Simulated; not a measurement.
## Vibrations at H_i in BaWO4 (I4_1/a)

Aim: the vibrational modes that H_i brings to BaWO4 (I4_1/a) at charge +1. Model: a cell of 48 host atoms with 1 H put in, relaxed beforehand.

Calculated with an electronic-structure code; plane-wave PAW DFT, PBEsol; finite-displacement force constants among the atoms nearest to a defect, the others at rest.

### Step 1. Starting point

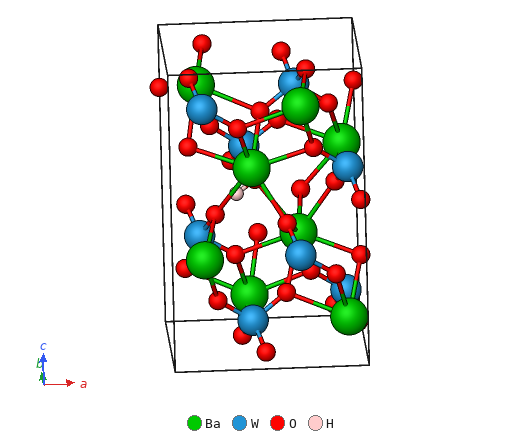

The cell as given, slightly off an axis (barium green, tungsten blue, oxygen red, hydrogen pink). Bonds to atoms that aren't drawn are left out. Some periodic images of atoms are drawn too.

The cell holds 49 atoms: 8 Ba, 8 W, 32 O and 1 H. Its edges and angles: a = 7.929 Å, b = 7.929 Å, c = 12.553 Å, α = 90.0°, β = 90.0°, γ = 90.0°. It derives from BaWO4 (space group I4_1/a). Nearest the centre at fractional (0.332, 0.473, 0.628): O30 at 0.85 Å, H49 at 1.11 Å, Ba8 at 2.17 Å, O37 at 2.27 Å, O33 at 2.59 Å, Ba1 at 2.68 Å, W10 at 2.72 Å, O43 at 2.98 Å. The cell carries charge +1.

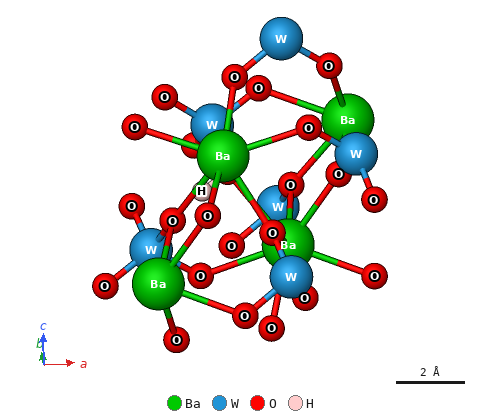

The atoms within 5 Å of the centre.

The cell's shortest repeat is 7.9 Å.

### Step 2. Vibrational modes, charge +1

Forces under small displacements give the force constants. A mode that lives on the defect needs only the atoms around it, at up to six displacements each.

The 6 atoms nearest to the defect's light atom are displaced in turn, the others stay at rest.

Contents of phon.qp1/input.yaml:

```yaml
crystal:
  lattice:
    - [5.60630876, 5.60630876, 0.0]
    - [-5.60630876, 5.60630876, 0.0]
    - [0.0, 0.0, 12.55308804]
  atoms:
    - { symbol: Ba, position: [0.26271321439, 0.22114762126, 0.76306960473] }
    - { symbol: Ba, position: [0.25904676856, 0.75048202893, 0.24667774679] }
    - { symbol: Ba, position: [0.74675214791, 0.24372213343, 0.24771625858] }
    - { symbol: Ba, position: [0.75309143411, 0.75826615799, 0.74696565801] }
    - { symbol: Ba, position: [0.00123457152, 0.01447312768, 0.49391056051] }
    - { symbol: Ba, position: [-0.0011991594, 0.49552714983, 0.00210714243] }
    - { symbol: Ba, position: [0.51241997625, -0.00390323817, 0.00346824709] }
    - { symbol: Ba, position: [0.50764481466, 0.48894142879, 0.49564078367] }
    - { symbol: W, position: [0.25184907908, 0.25041686566, 0.24553882727] }
    - { symbol: W, position: [0.24814660567, 0.74323280221, 0.74926802917] }
    - { symbol: W, position: [0.75902242552, 0.2561894849, 0.75003701096] }
    - { symbol: W, position: [0.75508423655, 0.7427110945, 0.2525877248] }
    - { symbol: W, position: [0.00426973658, -0.00678797548, 0.00524801446] }
    - { symbol: W, position: [-0.00055737364, 0.51767281834, 0.49101702549] }
    - { symbol: W, position: [0.49498156226, -0.00639622184, 0.50236468756] }
    - { symbol: W, position: [0.50265406608, 0.49866257848, -0.00507947619] }
    - { symbol: O, position: [0.1877668094, 0.04060425612, 0.92801910017] }
    - { symbol: O, position: [0.18314780057, 0.56292175767, 0.41530451037] }
    - { symbol: O, position: [0.67694039748, 0.04840826924, 0.42611720677] }
    - { symbol: O, position: [0.68060555366, 0.55460777112, 0.91497310131] }
    - { symbol: O, position: [0.32320334706, 0.44794536384, 0.91431313468] }
    - { symbol: O, position: [0.3179926798, 0.94362486939, 0.42089800012] }
    - { symbol: O, position: [0.82277099614, 0.4335120184, 0.42131944491] }
    - { symbol: O, position: [0.82933995698, 0.94058218748, 0.92237950999] }
    - { symbol: O, position: [0.42978218477, 0.30326092632, 0.32601707972] }
    - { symbol: O, position: [0.42683101378, 0.80280386417, 0.8241633626] }
    - { symbol: O, position: [0.94197865517, 0.30757100745, 0.82640224045] }
    - { symbol: O, position: [0.93207839642, 0.79141607723, 0.33566576979] }
    - { symbol: O, position: [0.30696566546, 0.06974491309, 0.16789159662] }
    - { symbol: O, position: [0.29246928912, 0.54995543727, 0.66789246643] }
    - { symbol: O, position: [0.81435130023, 0.08127663971, 0.6675640483] }
    - { symbol: O, position: [0.80641097585, 0.56258190785, 0.17396132364] }
    - { symbol: O, position: [0.43662331327, 0.17258574385, 0.58076706229] }
    - { symbol: O, position: [0.45041624961, 0.678228614, 0.07391693091] }
    - { symbol: O, position: [0.94850951593, 0.17567690943, 0.08075292925] }
    - { symbol: O, position: [0.94013195579, 0.6966896018, 0.56763601183] }
    - { symbol: O, position: [0.0754347173, 0.3631434804, 0.58640289144] }
    - { symbol: O, position: [0.04979984848, 0.81320262186, 0.08546123049] }
    - { symbol: O, position: [0.55833506832, 0.31883280559, 0.07296834199] }
    - { symbol: O, position: [0.53852081559, 0.81360000167, 0.58468207128] }
    - { symbol: O, position: [0.20275367024, 0.42992361688, 0.1657809892] }
    - { symbol: O, position: [0.18711032761, 0.91819573511, 0.67150018061] }
    - { symbol: O, position: [0.69933538387, 0.4350046224, 0.67199473405] }
    - { symbol: O, position: [0.70187164532, 0.92368710431, 0.17462818401] }
    - { symbol: O, position: [0.07128102587, 0.19992295812, 0.3245914669] }
    - { symbol: O, position: [0.0727334596, 0.69602074469, 0.82946246369] }
    - { symbol: O, position: [0.58249378764, 0.19218221089, 0.82914666086] }
    - { symbol: O, position: [0.57511472279, 0.69002255914, 0.33119235163] }
    - { symbol: H, position: [0.19281630488, 0.47524812419, 0.635233271] }
  host:
    repeats: [1, 1, 1]
    atoms:
      - { symbol: Ba, position: [0.25, 0.25, 0.75] }
      - { symbol: Ba, position: [0.25, 0.75, 0.25] }
      # ... 46 more atoms of the perfect host
total_charge: 1
basis:
  ecutwfc: 420
  xc_grid: 2
hamiltonian:
  xc: pbesol
kpoints:
  mp_grid: { grid: [1, 1, 1] }
scf:
  occupations: { method: fermi_dirac, width: 0.01 }
  max_iter: 60
output: {}
checkpoint:
  read: "../qp1.relax_smeared.run"
  write: "../phon.qp1.run"
  compress: false
  write_wavefunctions: false
  write_every: 100000
phonons:
  supercell: [1, 1, 1]
  displaced_sites: [0, 9, 13, 29, 36, 48]
```

The run is started by

```bash
$ dft run input.yaml --threads 4 --pin off --max-ram 7536MiB --backend cpu --events-out ev --progress --plain --runs-dir out
```

Numbers of over 12 decimals in the logs are rounded to 6 here.

The log of the run:

```text
[... repeated set-up lines and file paths are left out, and long positions are rounded to six places ...]
Engine: dft, x86_64-unknown-linux-gnu
Pseudopotentials: kind: paw
Pseudopotential: Ba, paw, valence charge 10, recommended cutoff 420 eV (normal), Ba.paw
Pseudopotential: W, paw, valence charge 14, recommended cutoff 420 eV (normal), W.paw
Pseudopotential: O, paw, valence charge 6, recommended cutoff 420 eV (normal), O.paw
Pseudopotential: H, paw, valence charge 1, recommended cutoff 420 eV (normal), H.paw
Functional definition: PBEsol
  exchange = pbesol_x
  correlation = pbesol_c
Crystal: 49 atoms, lattice volume = 789.105 Å³
Basis set: ecut = 420 eV, 15409 PW (Γ), exchange–correlation on 108×108×180 points (8 copies of the dense FFT grid, shifted against one another)
Bands: 241, of which v1, the nominal top of the filled ones, is band 192 counted from 1 (191 counted from 0)
Symmetry: 1 space group operations
k-points: 1
Non-local potential: Ba, projectors of the file, l = 0: 3, l = 1: 2, l = 2: 2, l = 3: 2
Non-local potential: W, projectors of the file, l = 0: 3, l = 1: 2, l = 2: 2, l = 3: 1
Non-local potential: O, projectors of the file, l = 0: 2, l = 1: 2, l = 2: 1
Non-local potential: H, projectors of the file, l = 0: 2, l = 1: 1
PAW form: soft (Blöchl's): semilocal exchange-correlation on the pseudo side does not see the compensation charge
PAW frozen core: Ba, regenerated for the run's functional, and the local potential with it (the file was generated under x = pbe(κ = 0.804, μ = 0.219515), c = pbe(β = 0.066725))
PAW frozen core: W, regenerated for the run's functional, and the local potential with it (the file was generated under x = pbe(κ = 0.804, μ = 0.219515), c = pbe(β = 0.066725))
PAW frozen core: O, regenerated for the run's functional, and the local potential with it (the file was generated under x = pbe(κ = 0.804, μ = 0.219515), c = pbe(β = 0.066725))
PAW one-centre angular grid: Ba, 194 points (default); XC on 64 Gauss nodes
PAW one-centre angular grid: W, 590 points (default); XC on 64 Gauss nodes
PAW one-centre angular grid: O, 110 points (default); XC on 64 Gauss nodes
PAW one-centre angular grid: H, 110 points (default); XC on 64 Gauss nodes
Initial density: read from a saved state, or passed on in memory by an earlier SCF of this step, an earlier step, the calling program or the single point that the run made first
Stability of the state it starts from, as read at its close in the unpolarized treatment: not read negative (Ritz values of 1 − χ₀K, real part plus size of imaginary part, from 1.1 to 1.2, by its mixing steps under no symmetry)
Initial wavefunctions: those read from a saved state, or passed on in memory by an earlier step or the calling program
Functional: x = pbesol(κ = 0.804, μ = 0.123457), c = pbesol(β = 0.046)
iter 1 solved again at ethr=1.46e-11 eV; its pass at ethr=3.10e-3 eV (dr2=5.60e-8 eV) is discarded
SCF iter   1: F=—  HF=-146970.928186 eV  |F-HF|=—  |Δ(HF+E_count)|=         —  Δρ=2.64e-6  dr2=5.59e-8  ethr=1.46e-11  ⟨swp⟩=2.0  Hψ=675  notcnv=0
preconditioner: auto → Resta (q_TF=auto, 2.420 Å⁻¹)  ε∞=4.2  [insulator: Δε(μ)=4.181 eV  Ē_g=13.128 eV  σ=0.010 eV  W_gap=1.00  n_scr=180 (ndim 8)  ℏωp=23.6 eV  f_vac=0.051  D(μ)=0.00/eV (n_scr^D=0)  ε∞_Penn≈4.2]
SCF iter   2: F=—  HF=-146970.928186 eV  |F-HF|=—  |Δ(HF+E_count)|=   7.74e-9  Δρ=1.27e-6  dr2=1.67e-8  ethr=1.46e-11  ⟨swp⟩=2.0  Hψ=380  notcnv=0
SCF iter   3: F=—  HF=-146970.928186 eV  |F-HF|=—  |Δ(HF+E_count)|=   5.97e-9  Δρ=7.47e-7  dr2=7.01e-9  ethr=4.34e-12  ⟨swp⟩=2.0  Hψ=364  notcnv=0
SCF iter   4: F=—  HF=-146970.928186 eV  |F-HF|=—  |Δ(HF+E_count)|=   8.27e-9  Δρ=6.67e-7  dr2=3.51e-9  ethr=1.83e-12  ⟨swp⟩=2.0  Hψ=392  notcnv=0
SCF iter   5: F=—  HF=-146970.928186 eV  |F-HF|=—  |Δ(HF+E_count)|=  2.04e-10  Δρ=1.27e-7  dr2=1.29e-10  ethr=1.00e-12  ⟨swp⟩=2.0  Hψ=406  notcnv=0
[...]
SCF 8 converged in 10 iterations: F = -146970.928178 eV  dr2 = 2.24e-12
[...]
SCF 9 converged in 6 iterations: F = -146970.928161 eV  dr2 = 3.64e-12
[...]
SCF 10 converged in 11 iterations: F = -146970.928148 eV  dr2 = 1.17e-12
[...]
SCF 11 converged in 6 iterations: F = -146970.928151 eV  dr2 = 2.43e-12
[...]
SCF 12 converged in 10 iterations: F = -146970.928169 eV  dr2 = 5.32e-12
[...]
SCF 13 converged in 6 iterations: F = -146970.928166 eV  dr2 = 4.98e-12
[...]
SCF 14 converged in 11 iterations: F = -146970.927999 eV  dr2 = 3.12e-12
[...]
SCF 33 converged in 6 iterations: F = -146970.927994 eV  dr2 = 4.25e-12
[...]
SCF 34 converged in 11 iterations: F = -146970.927987 eV  dr2 = 1.63e-12
[...]
SCF 35 converged in 6 iterations: F = -146970.927967 eV  dr2 = 4.54e-12
[...]
SCF 36 converged in 11 iterations: F = -146970.928004 eV  dr2 = 2.04e-12
[...]
SCF 37 converged in 7 iterations: F = -146970.928000 eV  dr2 = 2.09e-12
SCF converged after 6 iterations
Free energy (F): -146970.928186 eV
Harris-Foulkes:  -146970.928186 eV  (|F-HF|=0.00e0)
Internal energy: -146970.928186 eV  (E = F + TS)
E sigma→0 (E₀):  -146970.928186 eV
Fermi energy:    8.288332 eV
--- Per-component energies (eV) ---
  E_band       = -2849.971916
  E_kinetic    = 10512.189377
  E_local      = -26331.205296  (includes V_loc(G=0)·N_el)
  E_nonlocal   = 2030.253535
  E_hartree    = 9672.388811
  E_xc         = -5773.173852
  E_vxc        = -5962.727379  (∫ρ·V_xc dr)
  E_paw        = -113479.064423  (= ΣΔE_a)
  E_vpaw       = -2443.336068  (= ΣTr[D̂ρ^β])
  E_aug_tail   = 0.076410  (compensation charges beyond the density's cutoff)
  E_ewald      = -23606.507762
  E_core_change = 4.115016  (= ΣΔE_core)
  E_smearing   = -0.000000  (= −TS)
  E_closure    = 0.000000  (closes the sum)
  E_deformation_potential = 16.093239  (in the stress; not in F)
  Σ components = -146970.928186   (vs F -146970.928186, Δ=0.00e0)
--- Forces (eV/Å), atoms counted from 1 ---
  atom   1  Ba    -0.00710014     0.00126154     0.00815082
  atom   2  Ba    -0.00083123    -0.00075834    -0.00105689
  [... 5 atoms left out ...]
  atom   8  Ba    -0.00310767     0.00018828     0.00134441
  [... 1 atom left out ...]
  atom  10  W      0.00131280     0.00225299     0.00127501
  [... 3 atoms left out ...]
  atom  14  W      0.00145002     0.00408137     0.00091087
  [... 3 atoms left out ...]
  atom  18  O     -0.00143424    -0.00209050    -0.00168926
  [... 11 atoms left out ...]
  atom  30  O      0.00036983    -0.00179522    -0.00068832
  [... 2 atoms left out ...]
  atom  33  O      0.00113958     0.00092667    -0.00140854
  [... 3 atoms left out ...]
  atom  37  O      0.00229434    -0.00105189     0.00164817
  [... 5 atoms left out ...]
  atom  43  O     -0.00176653    -0.00014644    -0.00146201
  [... 5 atoms left out ...]
  atom  49  H      0.00339071    -0.00049821     0.00058574
  max |Σ_I F_I| component: 2.63e-7 eV/Å
--- Band table (eV) ---
  k-point 0: bands = ["-67.5560", "-67.1714", "-66.8696", "-66.8508", [... 233 left out ...] "13.6059", "13.6371", "13.6899", "13.7592"]
--- Phonons: 36 displaced members + reference (amplitude 0.0025 Å, Σ member SCF iterations 306) ---
  symmetry images taken by strict's conditions (phonons.symmetry_images: auto; settled by no image being taken that strict refuses)
  force constants formed among 6 of 49 sites (Ba 0, W 9, W 13, O 29, O 36, H 48); the other 43 at rest. The modes move the named sites alone.
  the frequencies, the zero-point energy and the sums are of the block with the acoustic sum rule laid on its rows. Row sums over every site: 2.1e-4 eV/Å² at the most
  transpose residual: 3.2e-4 eV/Å²
  largest component of a force at the reference: 8.2e-3 eV/Å on a named site, 4.3e-3 eV/Å on a site at rest
  frequencies among the named sites at Γ of the cell (cm⁻¹): 94.05 102.35 117.41 169.27 201.62 219.39 232.77 237.70 302.09 312.33 322.72 332.11 374.67 742.45 761.35 1032.27 1227.89 2016.90
  unstable modes among the named sites: 0
  frequencies as built, with no sum rule (cm⁻¹): 94.05 102.35 117.41 169.27 201.62 219.39 232.77 237.70 302.09 312.33 322.72 332.11 374.67 742.45 761.35 1032.26 1227.89 2016.90
  zero-point energy: 0.545489 eV/cell   skipped modes (ω ≤ 0): 0
  not written: the harmonic force-constant file, the file of eigenvectors (these modes' are written with the force constants), the density of states and the dispersion, which are of every site
```

Run time: 1.8 min. Hardware: 4 threads of Intel Xeon 6975P-C (Granite Rapids), shared host; peak memory 1.1 GiB.

In the SCF lines HF is the Harris–Foulkes energy and dr2 the Hartree energy of the density residual, in eV; the loop may stop once dr2 is under the threshold and the program's other checks hold. Hψ counts applications of the Hamiltonian.

Frequencies (cm⁻¹): 94, 102, 117, 169, 202, 219, 233, 238, 302, 312, 323, 332, 375, 742, 761, 1032, 1228, 2017.

The highest modes, neighbours within 0.3 cm⁻¹ together, with the atoms that hold the largest share of the mass-weighted motion:

```csv
mode (cm⁻¹),modes,mostly on,share
2017,1,H49,0.91
1228,1,H49,0.96
1032,1,H49,0.96
761,1,O37,0.88
742,1,O30,0.85
375,1,2 O atoms,0.74
332,1,2 W atoms,0.86
323,1,W14,0.75
312,1,W10,0.73
302,1,2 W atoms,0.79
238,1,2 O atoms,0.80
233,1,2 O atoms,0.81
```

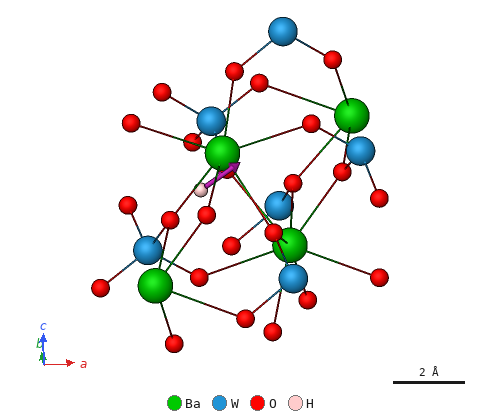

Displacements in the mode at 2017 cm⁻¹; arrows are exaggerated.

The same force constants with one atom's mass changed (harmonic; one of equivalent atoms and modes; a selection: the three modes with most weight on each atom were tried, and rows pass where the shift fits the atom's share). 0.113 u is the muon, whose zero-point motion makes the harmonic value poor.

```csv
atom,mass (u),new mass (u),mode (cm⁻¹),with the new mass (cm⁻¹),old over new
H49,1.008,0.113,2017,5792,0.348
H49,1.008,0.113,1228,3610,0.340
H49,1.008,0.113,1032,3034,0.340
H49,1.008,2.014,2017,1491,1.353
H49,1.008,2.014,1228,900,1.365
H49,1.008,2.014,1032,762,1.356
H49,1.008,3.016,2017,1274,1.583
O37,15.999,17.999,761,722,1.054
O30,15.999,17.999,742,706,1.051
O37,15.999,17.999,375,366,1.023
O30,15.999,17.999,219,213,1.029
```

### Step 3. Outcome

| Property | Result |
| --- | --- |
| atoms displaced | 6 |
| highest modes | 2017, 1228, 1032, 761 cm⁻¹ |
| highest mode lies on | H49, share 0.91 |

In words: The highest mode among the displaced atoms lies at 2017 cm⁻¹, with a share of 0.91 on H49. More than 3 % above the host's highest zone-centre mode (919 cm⁻¹, from a linear-response run of the host's unit cell, which may be at another functional or a lower cutoff, so it is good to some per cent) lie 2017 cm⁻¹ (H49), 1228 cm⁻¹ (H49), 1032 cm⁻¹ (H49). A mode above the host's spectrum can't spread into the crystal, and holding atoms can only lower the highest mode, so that one is local unless the host has higher modes off the zone centre. In the relaxed cell the nearest neighbours of H49 are O30 at 1.07 Å, O37 at 1.43 Å and W14 at 2.40 Å. Deuterium moves the 2017 cm⁻¹ mode to 1491 cm⁻¹, a ratio of 1.353 against √2 = 1.414 for a hydrogen on a fixed wall. These values are harmonic: anharmonicity lowers a free stretch of hydrogen by some per cent, and for hydrogen in a short hydrogen bond or a bridge it is much larger. Limits: harmonic modes at zero temperature, the far atoms held, one cell of 49 atoms sampled at the zone centre, and PBEsol's own bond lengths, which move frequencies by a few per cent.

[Logs are printed without paths, hosts, clocks, repeated set-up lines and the standing remarks that a program may print on its own settings, such as how far it seeks lower states.]

[Hosts, paths, dates, database ids (printed as entryN), source tags and the programs' standing remarks are cut or masked in the printed files.]

[For some hosts the program warned that the k-mesh of the response run may be too coarse for force constants and the static dielectric constant; such warnings are not shown here.]
